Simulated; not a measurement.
# Phonon dispersion of SrPtAs

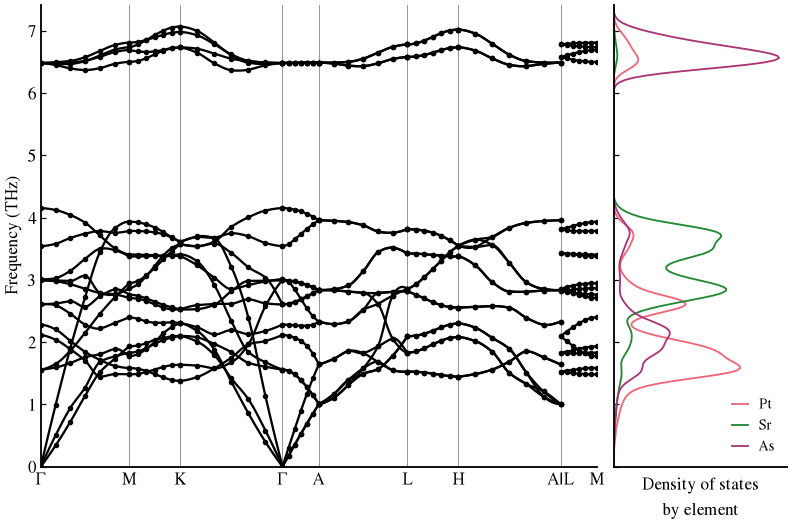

SrPtAs in the hexagonal space group P6₃/mmc; a = 4.239 Å and c = 8.912 Å. The phonons were computed with PBEsol by density-functional perturbation theory on 3 × 3 × 2 wavevectors (a plane-wave cutoff of 420 eV and 9 × 9 × 4 k-points), at the computed lattice constants. The density of states is smoothed a little. Dots mark the points of the path between which the lines are smooth curves.

The top of the dispersion is 7.07 THz, reached at K. Between 4.15 and 6.37 THz there are no modes; this gap parts the lower 14 branches from the upper 4. Along Γ–A, for example, the two lowest branches coincide: they are the transverse acoustic pair, which reaches 1.00 THz at A.

Measured cost: 74 s on 1 × NVIDIA GB200 with 16 threads of Arm Neoverse V2, shared host (DFPT phonons and electron-phonon coupling, PBEsol, SrAsPt, 6 atoms, k-mesh 9×9×4, cutoff 420 eV, q-mesh 3×3×2, dense mesh 18×18×8).
